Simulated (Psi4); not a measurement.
# SVWN5/cc-pVDZ run of C2H4Cl2 (1,1-dichloroethane)

Aim: the energy change on altering one bond length of C2H4Cl2 (1,1-dichloroethane) at SVWN5/cc-pVDZ, from 2 runs. 

The results are computed with Psi4 1.11.

10 further runs of the same task are left out: 8 that didn't finish, 2 set aside as unsound or not needed.

**Experimental background.**

From NIST CCCBDB, for the gas: dipole moment 2.06 D.

The results are compared with them further down.

## Step 1: The molecule

The species is C2H4Cl2 (8 atoms), meant as a singlet with charge 0. As SMILES, `CC(Cl)Cl`. The shape is that of a PBE0-D4/def2-TZVP optimisation.

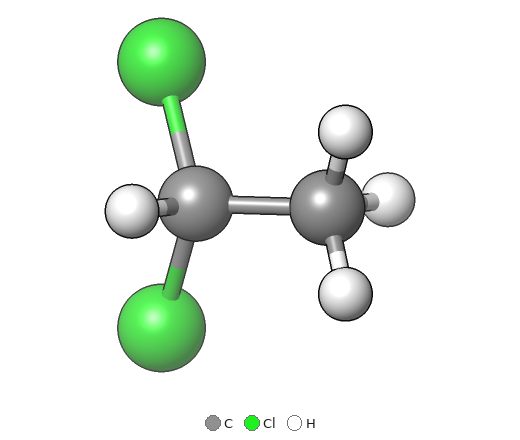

Viewed from a chosen angle; carbon grey, chlorine green, hydrogen white.

## Step 2: The energy at SVWN5/cc-pVDZ

job.inp reads:

```
memory 1600 mb

molecule system {
  0 1
  C      0.213020     0.798120    -0.002120
  C     -0.185930    -0.645420     0.131760
  Cl     1.107800    -1.715690    -0.450970
  Cl    -1.697540    -0.967710    -0.745710
  H      0.389570     1.047800    -1.048450
  H     -0.583060     1.435840     0.385990
  H      1.127130     0.979860     0.565730
  H     -0.370980    -0.932790     1.163760
  symmetry c1
  no_reorient
  no_com
}

set basis cc-pVDZ
set reference rks
set puream true
set e_convergence 1e-09
set d_convergence 1e-08
set scf_type pk
set dft_radial_points 99
set dft_spherical_points 590

energy_value, wavefunction = energy('scf', dft_functional={"name": "SVWN5", "x_functionals": {"LDA_X": {}}, "c_functionals": {"LDA_C_VWN": {}}}, return_wfn=True)
```

The run is started by

```console
$ psi4 -n 1 job.inp job.out
```

job.out (excerpt; [...] marks lines left out):

```text
[...]
  Running in c1 symmetry.
[...]
  Nuclear repulsion =  209.822857765772625
[...]
  Multiplicity = 1
[...]
  Nalpha       = 25
  Nbeta        = 25
[...]
    Number of basis functions: 84
[...]
   @RKS iter   1:  -994.98235386297119    1.97212e-01   9.41168e-03 DIIS/ADIIS
[...]
   @RKS iter  11:  -995.31722731100024   -2.39879e-11   8.95078e-09 DIIS
[...]
    Orbital Energies [Eh]
    ---------------------
    Doubly Occupied:
       1A   -100.310048     2A   -100.310047     3A     -9.898968
       4A     -9.798892     5A     -9.139331     6A     -9.139264
       7A     -7.000213     8A     -7.000212     9A     -6.988274
      10A     -6.988271    11A     -6.987854    12A     -6.987852
      13A     -0.834438    14A     -0.749826    15A     -0.678209
      16A     -0.554926    17A     -0.449747    18A     -0.431553
      19A     -0.403130    20A     -0.355405    21A     -0.351691
      22A     -0.289562    23A     -0.279794    24A     -0.262640
      25A     -0.262460
[...]
  @RKS Final Energy:  -995.31722731100024
   => Energetics <=
    Nuclear Repulsion Energy =            209.8228577657726248
    One-Electron Energy =               -1793.1602631718251359
    Two-Electron Energy =                 653.1183725543279479
    DFT Exchange-Correlation Energy =     -65.0981944592756463
    Empirical Dispersion Energy =           0.0000000000000000
    VV10 Nonlocal Energy =                  0.0000000000000000
    Total Energy =                       -995.3172273110002379
[...]
 Multipole Moments:
 ------------------------------------------------------------------------------------
     Multipole            Electronic (a.u.)      Nuclear  (a.u.)        Total (a.u.)
 ------------------------------------------------------------------------------------
 L = 1.  Multiply by 2.5417464519 to convert [e a0] to [Debye]
 Dipole X            :         17.6852789          -17.5751711            0.1101079
 Dipole Y            :         80.2968508          -79.6914326            0.6054183
 Dipole Z            :         35.4458862          -34.9574578            0.4884284
 Magnitude           :                                                    0.7856318
[...]
```

Wall time 29 s (1 thread of Intel Xeon Platinum 8259CL at 2.50GHz (Skylake/Cascade Lake), shared host); peak memory 0.68 GiB.

## Step 3: The distorted shape: energy and gradient at SVWN5/cc-pVDZ

input.inp reads:

```
memory 1600 MB

molecule {
  0 1
  C     -0.061233     0.743594    -0.172487
  C     -0.460183    -0.699946    -0.038607
  Cl     0.833547    -1.770216    -0.621337
  Cl    -1.971793    -1.022236    -0.916077
  H      0.115317     0.993274    -1.218817
  H     -0.857313     1.381314     0.215623
  H      1.127130     0.979860     0.565730
  H     -0.645233    -0.987316     0.993393
  units angstrom
  symmetry c1
  no_reorient
  no_com
}

set basis cc-pVDZ
set reference rks
set puream true
set e_convergence 1e-09
set d_convergence 1e-08
set scf_type pk
set dft_radial_points 99
set dft_spherical_points 590

E, wfn = gradient("scf", dft_functional={"name": "SVWN5", "x_functionals": {"LDA_X": {}}, "c_functionals": {"LDA_C_VWN": {}}}, return_wfn=True)
oeprop(wfn, "LOWDIN_CHARGES", "QUADRUPOLE", "WIBERG_LOWDIN_INDICES", title="SCF")
```

The run is started by

```console
$ psi4 -n 1 input.inp input.out
```

input.out (excerpt; [...] marks lines left out):

```text
[...]
  Running in c1 symmetry.
[...]
  Nuclear repulsion =  208.578581103284506
[...]
  Multiplicity = 1
[...]
  Nalpha       = 25
  Nbeta        = 25
[...]
    Number of basis functions: 84
[...]
   @RKS iter   1:  -994.94053183403378    1.54173e-01   9.38647e-03 ADIIS/DIIS
[...]
   @RKS iter  12:  -995.28505671898051   -6.82121e-12   7.63002e-09 DIIS
[...]
    Orbital Energies [Eh]
    ---------------------
    Doubly Occupied:
       1A   -100.313438     2A   -100.309703     3A     -9.900596
       4A     -9.823199     5A     -9.142616     6A     -9.138922
       7A     -7.003543     8A     -6.999900     9A     -6.991567
      10A     -6.991213    11A     -6.987859    12A     -6.987465
      13A     -0.835350    14A     -0.751008    15A     -0.669738
      16A     -0.551072    17A     -0.448110    18A     -0.425621
      19A     -0.401562    20A     -0.354012    21A     -0.328208
      22A     -0.290758    23A     -0.280207    24A     -0.263987
      25A     -0.262172
[...]
  @RKS Final Energy:  -995.28505671898051
   => Energetics <=
    Nuclear Repulsion Energy =            208.5785811032845061
    One-Electron Energy =               -1790.6704573095653359
    Two-Electron Energy =                 651.8149817977057410
    DFT Exchange-Correlation Energy =     -65.0081623104054245
    Empirical Dispersion Energy =           0.0000000000000000
    VV10 Nonlocal Energy =                  0.0000000000000000
    Total Energy =                       -995.2850567189805133
[...]
  -Total Gradient:
     Atom            X                  Y                   Z
    ------   -----------------  -----------------  -----------------
       1       -0.063528678319     0.002537510167    -0.044550668209
       2       -0.010094577150    -0.009079252293     0.006039198118
       3       -0.002952342939     0.002452525617     0.001544626882
       4        0.003806674769    -0.001557622599     0.002629686128
       5       -0.006623056710    -0.003537145749     0.011496025736
       6        0.006289992180    -0.008782755497    -0.007567773118
       7        0.070391275135     0.014050673188     0.043675209271
       8        0.002722006316     0.003923045122    -0.013255553414
[...]
```

Run time: 73 s. Hardware: 1 thread of Intel Xeon Platinum 8259CL at 2.50GHz (Skylake/Cascade Lake), shared host; peak memory 0.68 GiB.

## Step 4: What came out

At SVWN5/cc-pVDZ:

| quantity | value |
| --- | --- |
| first shape: total energy | -995.31723 Eh |
| first shape: dipole moment | 2.00 D |
| first shape: HOMO energy | -7.14 eV |
| first shape: LUMO energy | -0.87 eV |
| first shape: HOMO–LUMO gap | 6.27 eV |
| distorted shape: total energy | -995.28506 Eh |
| distorted shape: dipole moment | 1.87 D |
| distorted shape: HOMO energy | -7.13 eV |
| distorted shape: LUMO energy | -0.91 eV |
| distorted shape: HOMO–LUMO gap | 6.22 eV |
| distorted shape: largest force on an atom | 4.321 eV/Å |
| energy change with the C1–H7 bond stretched from 1.091 to 1.419 Å | 0.875 eV |

What this shows: With the C1–H7 bond stretched from 1.091 to 1.419 Å the energy rises by 0.88 eV (20.2 kcal/mol). The first shape isn't relaxed at this level, so the change isn't measured from a minimum. The measured dipole moment is 2.06 D (NIST CCCBDB); the computed value is 0.06 D (3 %) too low.
